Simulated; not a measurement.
**Run report: C2H5B3 (charge +1), single-point calculation**

The run: single-point calculation of C2H5B3 (closo-1,5-C2B3), charge +1, multiplicity 2. Method and program: UKS PBE0-D4/def2-TZVP.

The geometry comes from this level: PBE0-D4/def2-SVP.

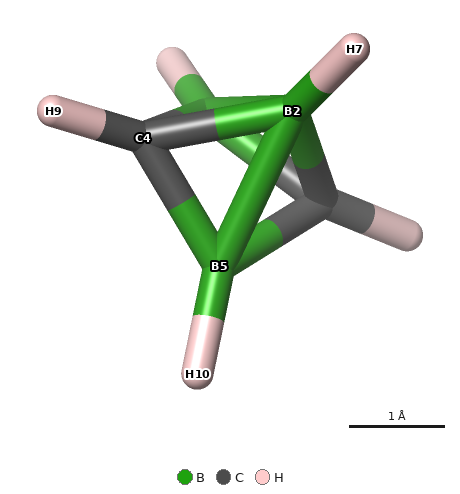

Fig. 1: The structure (stick view, seen at a tilt; atoms are numbered from 1 in the order of the input).

Input file:
```yaml
crystal:
  periodic: [false, false, false]
  atoms:
    - {symbol: B, position_ang: [0.218452, 0.644976, 0.889474]}
    - {symbol: B, position_ang: [0.670898, -0.832393, -0.117913]}
    - {symbol: C, position_ang: [0.644703, 0.697159, -0.628392]}
    - {symbol: C, position_ang: [-0.730151, -0.591121, 0.643433]}
    - {symbol: B, position_ang: [-0.792781, 0.067590, -0.788536]}
    - {symbol: H, position_ang: [0.400976, 1.367724, 1.818871]}
    - {symbol: H, position_ang: [1.413286, -1.753474, -0.248403]}
    - {symbol: H, position_ang: [1.262765, 1.365351, -1.230790]}
    - {symbol: H, position_ang: [-1.430000, -1.157857, 1.260188]}
    - {symbol: H, position_ang: [-1.658142, 0.192044, -1.597931]}
basis:
  gaussian: {orbitals: def2-TZVP, initial_orbitals: start.molden}
total_charge: 1
magnetization: {spin_polarized: true, initial_magnetization: 1}
hamiltonian: {xc: pbe0, dispersion: d4}
scf: {omitted_lower_state_checks: [starts]}
output: {orbitals: {seedname: orbitals}}
```

Run as:
```bash
dft run in.yaml --threads 2 --pin off --events-out ev --progress --plain --max-ram 4352MiB
```

Output:
```
Functional definition: PBE0
  name "PBE0"
  cite "Adamo & Barone, J. Chem. Phys. 110, 6158 (1999) doi:10.1063/1.478522"
  cite "Perdew, Burke & Ernzerhof, Phys. Rev. Lett. 77, 3865 (1996) doi:10.1103/PhysRevLett.77.3865"
  parent pbe
  parameter a = 0.25
  parameter kappa = 0.804
  parameter beta = 0.06672455060314922
  exchange = (1 - a)*pbe_x(kappa = kappa, mu = beta*pi^2/3) + a*exact_x
  correlation = pbe_c(beta = beta)
these checks for a lower state are left out or cut short: starts
1087 factors; their error is unknown
mean field evaluation 1: about -4167.5758 eV, gradient 6.1e1 eV
mean field evaluation 2: about -4169.6218 eV, gradient 1.7e0 eV
mean field evaluation 4: about -4169.6143 eV, gradient 2.9e-1 eV
mean field evaluation 8: about -4169.6145 eV, gradient 2.6e-5 eV
mean field -4169.61454449 eV, -153.2305082439 hartree, gradient 2.6e-5 eV, S^2 0.762525; 0 other end points of the search recorded, 0 dependent functions left out
reference -4169.61457981 eV, -153.2305095416 hartree; 16, 15 occupied and 169, 170 virtual orbitals, 1087 factors
Total energy: -4169.75045921 eV, -153.2355030176 hartree
Checks for a lower state left out: starts
```

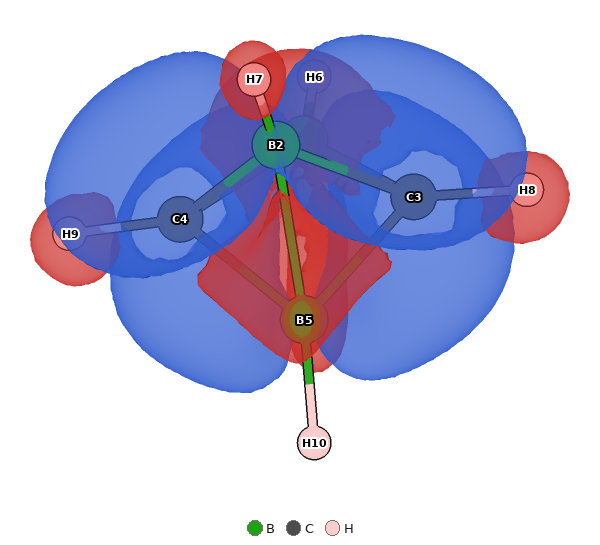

Fig. 2: Isosurfaces of the spin density at +0.008 (blue) and −0.008 e/Å³ (red), seen at a tilt. The unpaired spin (1 electron) lies mostly on C4 (about 0.3), C3 (about 0.3) and B2 (about 0.2), in electrons by Hirshfeld's partition.

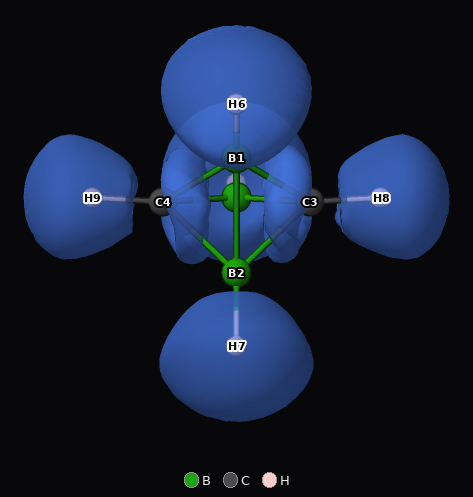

Fig. 3: Isosurface of the ELF at 0.8 (blue), seen from the side. Core shells and regions of very low density are left out. The ELF exceeds this value in two regions between bonded B–C atoms (shared pairs) and five regions around hydrogen nuclei. Along the contacts the grid gives the following. C–B (1.58 Å): the ELF peaks at about 0.90 between the atoms (localised, shared-pair bonding). B–B (1.84 Å): the ELF peaks at about 0.55 in the valence shell of B, 0.9 Å from its nucleus, and is about 0.55 at the midpoint.

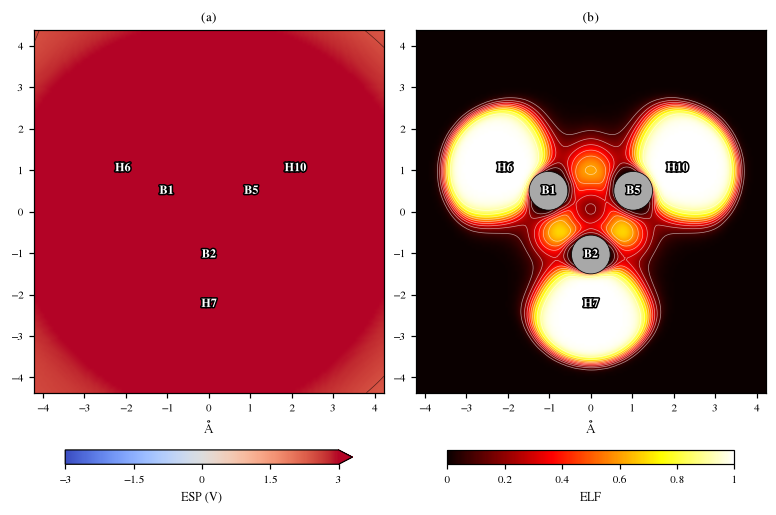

Fig. 4: (a) molecular electrostatic potential; (b) ELF on the plane of atoms B1, B2 and H7. Grey discs, where drawn, cover atomic cores. Atoms in the plane: B and H. B–B (1.84 Å): the ELF peaks at about 0.55 in the valence shell of B, 0.9 Å from its nucleus, and is about 0.55 at the midpoint. B–H (1.19 Å): the ELF climbs to about 1 towards the hydrogen, as it does in any bond to H (a covalent bond by its length). The potential has no marked negative region in this plane.

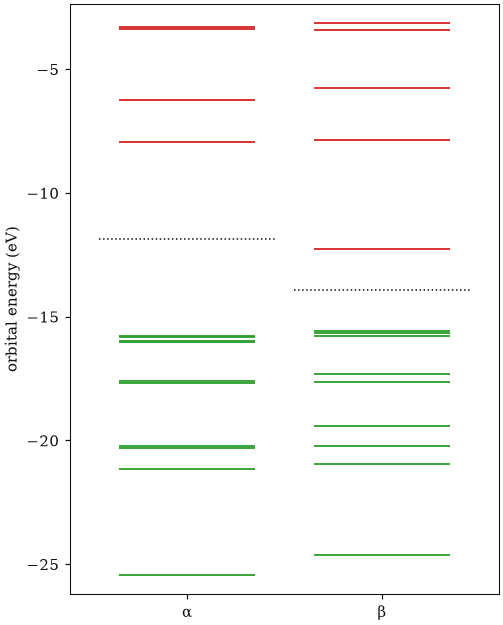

Fig. 5: Orbital energies near the frontier for α and β spins; the dotted line parts filled from empty levels, and levels within 0.02 eV of each other stand side by side. α: highest filled −15.78 eV, lowest empty −7.96 eV, 7.82 eV apart; β: highest filled −15.57 eV, lowest empty −12.26 eV, 3.31 eV apart.

Results in brief:

```csv
quantity,value
outcome,converged
total energy,−4169.7505 eV
mean-field energy,−4169.6146 eV
dispersion energy,−0.1359 eV
⟨S²⟩,0.763
SCF solution under orbital rotations,stable
HOMO (either spin),−15.57 eV
LUMO (either spin),−12.26 eV
hardware,"2 threads of Arm Neoverse N1, 23 GiB of memory available, shared host"
wall time,9 s (CPU time 18 s)
peak memory,0.44 GiB
```
